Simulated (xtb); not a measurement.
# C4H9Cl (2-chloro-2-methylpropane) at GFN0-xTB

What is the vertical singlet–triplet gap of C4H9Cl (2-chloro-2-methylpropane) at GFN0-xTB? 

Program for the calculation: xtb 6.7.1 later snapshot.

11 further runs of the same task are left out: 11 set aside as unsound or not needed.

**What was measured.**

From NIST CCCBDB, for the gas: dipole moment 2.13 D; mean polarisability 66.67 bohr³.

The results are compared with them further down.

### 1 Starting point

C4H9Cl has 14 atoms, charge 0, and is taken as a singlet. SMILES: `CC(C)(C)Cl`. Geometry: relaxed at PBE0-D4/def2-TZVP.

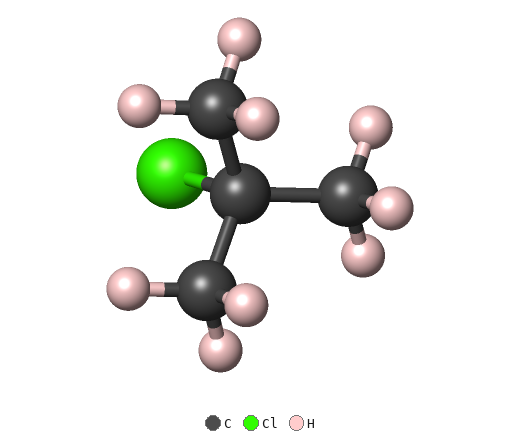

The structure, seen from a chosen angle (carbon dark grey, chlorine green, hydrogen pink).

### 2 Energy and forces at GFN0-xTB

Input file struc.xyz:

```xyz
14

C     -1.325910     0.550750     0.216490
C      0.118880     0.274420    -0.149880
C      0.968360     0.029210     1.081490
C      0.233390    -0.866490    -1.141460
Cl     0.766190     1.768450    -0.965930
H     -1.400450     1.399320     0.897950
H     -1.919640     0.767030    -0.672740
H     -1.750110    -0.328540     0.710670
H      0.912000     0.874080     1.769260
H      2.013220    -0.127740     0.810070
H      0.607350    -0.864120     1.600060
H     -0.146780    -1.785000    -0.684180
H      1.272490    -1.029390    -1.430860
H     -0.348990    -0.661980    -2.040930
```

Started as:

```console
$ xtb struc.xyz --gfn 0 --grad > out.txt 2> xtb.err
```

The program printed:

```text
* xtb version 6.7.1
[...]
          :  # basis functions                  44          :
[...]
          :  # electrons                        32          :
[...]
 Zeroth order Hamiltonian       ...        0 min,  0.001 sec ( 14.929%)
[...]
         ::                     SUMMARY                     ::
         :::::::::::::::::::::::::::::::::::::::::::::::::::::
         :: total energy             -17.759921948729 Eh    ::
         :: gradient norm              0.009497049525 Eh/a0 ::
         :: HOMO-LUMO gap              5.825591794163 eV    ::
         ::.................................................::
         :: H0 energy                -17.938590884079 Eh    ::
         :: repulsion energy           0.212866344982 Eh    ::
         :: electrostat energy        -0.030165487650 Eh    ::
         :: -> Gsolv                   0.000000000000 Eh    ::
         ::    -> Gsasa                0.000000000000 Eh    ::
         ::    -> Gshift               0.000000000000 Eh    ::
         :: dispersion energy         -0.004031921981 Eh    ::
         :: short-range corr.          0.000000000000 Eh    ::
         :: add. restraining           0.000000000000 Eh    ::
         :: total charge              -0.000000000000 e     ::
         :::::::::::::::::::::::::::::::::::::::::::::::::::::
[...]
        16        2.0000           -0.4387519             -11.9390 (HOMO)
        17                         -0.2246653              -6.1135 (LUMO)
[...]
     #   Z          covCN         q      C6AA      α(0)
     1   6          3.795    -0.415    33.103     8.293
     2   6          3.811     0.302    18.024     6.117
     3   6          3.795    -0.415    33.103     8.293
     4   6          3.795    -0.415    33.103     8.293
     5  17          1.001    -0.252   105.093    15.671
     6   1          0.924     0.139     1.471     1.897
     7   1          0.924     0.139     1.471     1.896
     8   1          0.924     0.120     1.610     1.984
     9   1          0.924     0.139     1.471     1.896
    10   1          0.924     0.139     1.471     1.897
    11   1          0.924     0.120     1.610     1.984
    12   1          0.924     0.120     1.610     1.984
    13   1          0.924     0.139     1.471     1.896
    14   1          0.924     0.139     1.471     1.897
[...]
          | TOTAL ENERGY              -17.759921948729 Eh   |
          | GRADIENT NORM               0.009497049525 Eh/α |
          | HOMO-LUMO GAP               5.825591794163 eV   |
           -------------------------------------------------
[...]
```

Standard error:

```text
normal termination of xtb
```

Run time: 0.034 s. Hardware: 1 thread of Arm Neoverse N1, shared host.

### 3 The triplet

Input file xtb.inp:

```
$chrg 0
$spin 2
$end
```

Input file struc.tmol:

```
$coord
     -2.505606765903      1.040766663138      0.409106808720  c
      0.224650641696      0.518578643120     -0.283232151559  c
      1.829935190043      0.055198900100      2.043719906522  c
      0.441043180226     -1.637428789727     -2.157046782215  c
      1.447889259427      3.341886165094     -1.825343155560  cl
     -2.646466951232      2.644331560711      1.696879573608  h
     -3.627593857877      1.449476629372     -1.271294353081  h
     -3.307228587969     -0.620850620985      1.342971664988  h
      1.723430225659      1.651771811013      3.343416843255  h
      3.804434428619     -0.241393615160      1.530810441776  h
      1.147725161791     -1.632950138812      3.023675182969  h
     -0.277374000573     -3.373161132457     -1.292912819946  h
      2.404657596325     -1.945265175429     -2.703933522682  h
     -0.659495520233     -1.250960899980     -3.856798739532  h
$end
```

Started as:

```console
$ xtb struc.tmol --input xtb.inp --gfn 0 --grad --json > struc.out 2> xtb.err
```

The program printed:

```text
* xtb version 6.7.1
[...]
          :  # basis functions                  44          :
[...]
          :  # electrons                        32          :
[...]
 Zeroth order Hamiltonian       ...        0 min,  0.001 sec ( 13.962%)
[...]
         ::                     SUMMARY                     ::
         :::::::::::::::::::::::::::::::::::::::::::::::::::::
         :: total energy             -17.547152048422 Eh    ::
         :: gradient norm              0.140063023943 Eh/a0 ::
         :: HOMO-LUMO gap              2.010928736249 eV    ::
         ::.................................................::
         :: H0 energy                -17.725820983767 Eh    ::
         :: repulsion energy           0.212866344976 Eh    ::
         :: electrostat energy        -0.030165487650 Eh    ::
         :: -> Gsolv                   0.000000000000 Eh    ::
         ::    -> Gsasa                0.000000000000 Eh    ::
         ::    -> Gshift               0.000000000000 Eh    ::
         :: dispersion energy         -0.004031921981 Eh    ::
         :: short-range corr.          0.000000000000 Eh    ::
         :: add. restraining           0.000000000000 Eh    ::
         :: total charge               0.000000000000 e     ::
         :::::::::::::::::::::::::::::::::::::::::::::::::::::
[...]
        17        1.0000           -0.2246653              -6.1135 (HOMO)
        18                         -0.1507651              -4.1025 (LUMO)
[...]
     #   Z          covCN         q      C6AA      α(0)
     1   6          3.795    -0.415    33.103     8.293
     2   6          3.811     0.302    18.024     6.117
     3   6          3.795    -0.415    33.103     8.293
     4   6          3.795    -0.415    33.103     8.293
     5  17          1.001    -0.252   105.093    15.671
     6   1          0.924     0.139     1.471     1.897
     7   1          0.924     0.139     1.471     1.896
     8   1          0.924     0.120     1.610     1.984
     9   1          0.924     0.139     1.471     1.896
    10   1          0.924     0.139     1.471     1.897
    11   1          0.924     0.120     1.610     1.984
    12   1          0.924     0.120     1.610     1.984
    13   1          0.924     0.139     1.471     1.896
    14   1          0.924     0.139     1.471     1.897
[...]
          | TOTAL ENERGY              -17.547152048422 Eh   |
          | GRADIENT NORM               0.140063023943 Eh/α |
          | HOMO-LUMO GAP               2.010928736249 eV   |
           -------------------------------------------------
[...]
```

Standard error:

```text
normal termination of xtb
```

Wall time 0.034 s (1 thread of Arm Neoverse N1, shared host).

### 4 Summary of results

At GFN0-xTB:

| quantity | value |
| --- | --- |
| singlet: total energy | -17.75992 Eh |
| singlet: dipole moment | 2.13 D |
| singlet: HOMO energy | -11.94 eV |
| singlet: LUMO energy | -6.11 eV |
| singlet: HOMO–LUMO gap | 5.83 eV |
| singlet: dispersion energy | -10.59 kJ/mol |
| singlet: largest force on an atom | 0.199 eV/Å |
| singlet: mean polarisability (D4 model) | 64.0 bohr³ |
| triplet: total energy | -17.54715 Eh |
| triplet: dipole moment | 1.27 D |
| triplet: HOMO energy (partly filled) | -6.11 eV |
| triplet: LUMO energy | -4.10 eV |
| triplet: dispersion energy | -10.59 kJ/mol |
| triplet: largest force on an atom | 5.581 eV/Å |
| triplet: mean polarisability (D4 model) | 64.0 bohr³ |
| vertical energy of the triplet above the singlet | 5.790 eV |

**Reading.** The method runs without spin polarisation, so open shells lack the exchange term that lowers high spin: such gaps come out too high and can have the wrong sign. At this shape the triplet lies 5.79 eV (134 kcal/mol) above the singlet. Experiment gives 2.13 D for the dipole moment (NIST CCCBDB), so the computed value is within 0.01 D. Experiment gives 66.7 bohr³ for the mean polarisability (NIST CCCBDB), so the computed value is 2.7 bohr³ (4 %) too low.
